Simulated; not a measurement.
# Single-point calculation, with input and output: Rb4H4

- system: Rb4H4
- method: UKS HSE06-d4/def2-SVP

Some settings of this run were made unusual or wrong on purpose. The geometry comes from this level: PBE0-D4/def2-SVP.

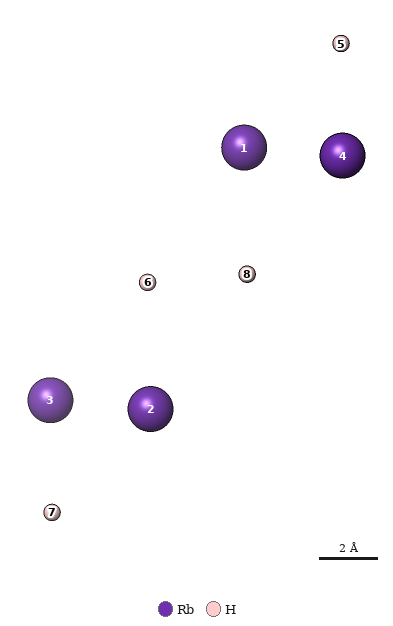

Fig. 1: The structure as given in the input (ball-and-stick view, seen at an oblique angle; atoms are numbered from 1 in the order of the input).

**The input**
```yaml
crystal:
  periodic: [false, false, false]
  atoms:
    - {symbol: Rb, position_ang: [2.636223, 4.170029, 0.029495]}
    - {symbol: Rb, position_ang: [-2.636650, -4.168713, 0.003879]}
    - {symbol: Rb, position_ang: [5.962310, -8.138682, 0.343090]}
    - {symbol: Rb, position_ang: [-5.960493, 8.138685, -0.379591]}
    - {symbol: H, position_ang: [-0.136621, 9.944767, -0.159675]}
    - {symbol: H, position_ang: [4.013791, -2.167324, 0.241654]}
    - {symbol: H, position_ang: [0.137453, -9.947452, 0.129514]}
    - {symbol: H, position_ang: [-4.016038, 2.168713, -0.208367]}
basis:
  gaussian: {orbitals: def2-SVP}
magnetization: {spin_polarized: true, initial_magnetization: 0}
hamiltonian: {xc: {name: HSE06}, dispersion: d4}
scf: {omitted_lower_state_checks: [starts]}
```

Run on 4 threads of Arm Neoverse V1, 23 GiB of memory available, shared host.

Command:
```bash
dft run in.yaml --threads 4 --pin off --events-out ev --progress --plain --max-ram 3916MiB
```

**What the program printed**
```
Functional definition: HSE06
  name "HSE06"
  cite "Heyd, Scuseria & Ernzerhof, J. Chem. Phys. 118, 8207 (2003) doi:10.1063/1.1564060"
  cite "Krukau, Vydrov, Izmaylov & Scuseria, J. Chem. Phys. 125, 224106 (2006) doi:10.1063/1.2404663"
  cite "Heyd & Scuseria, J. Chem. Phys. 120, 7274 (2004) doi:10.1063/1.1668634"
  cite "Ernzerhof & Perdew, J. Chem. Phys. 109, 3313 (1998) doi:10.1063/1.476928"
  cite "Perdew, Burke & Ernzerhof, Phys. Rev. Lett. 77, 3865 (1996) doi:10.1103/PhysRevLett.77.3865"
  parent pbe
  parameter a = 0.25
  parameter omega = 0.11/bohr
  # The whole range is PBE's own exchange, as in plane waves. The composition of these papers is wPBEh.
  exchange = pbe_x - a*pbe_x_sr(omega) + a*exact_x_sr(omega)
  correlation = pbe_c
these checks for a lower state are left out or cut short: starts
1120 factors; integrals over basis functions are off by at most 4.0e-4 eV
176 factors; integrals over basis functions are off by at most 1.3e-5 eV
mean field evaluation 1: about -2665.6641 eV, gradient 2.0e1 eV
mean field evaluation 2: about -2628.4787 eV, gradient 1.5e1 eV
mean field evaluation 4: about -2666.3336 eV, gradient 1.9e1 eV
mean field evaluation 8: about -2667.5282 eV, gradient 1.6e1 eV
mean field evaluation 16: about -2674.0185 eV, gradient 5.0e-2 eV
mean field evaluation 32: about -2675.5576 eV, gradient 3.2e-5 eV
mean field -2675.55756678 eV, -98.3249270212 hartree, gradient 5.6e-6 eV, S^2 3.223592; 0 other end points of the search recorded, 0 dependent functions left out
reference -2675.55771754 eV, -98.3249325616 hartree; 20, 20 occupied and 96, 96 virtual orbitals, 1120 factors
Total energy: -2675.68056374 eV, -98.3294470759 hartree
Checks for a lower state left out: starts
```

**What the run reported**

| quantity | value |
| --- | --- |
| outcome | converged |
| total energy | −2675.6806 eV |
| mean-field energy | −2675.5577 eV |
| dispersion energy | −0.1228 eV |
| ⟨S²⟩ | 3.224 |
| SCF solution under orbital rotations | stable |
| wall time | 9.5 s (CPU time 36 s) |
| peak memory | 0.4 GiB |

**What went wrong**

The input was spoiled on purpose: the coordinates are scaled as if typed in the wrong unit. The run converged all the same; its numbers are those of the faulty input and shouldn't be used. ⟨S²⟩ is 3.22 against 0.00 for a pure state: the solution is spin-contaminated.
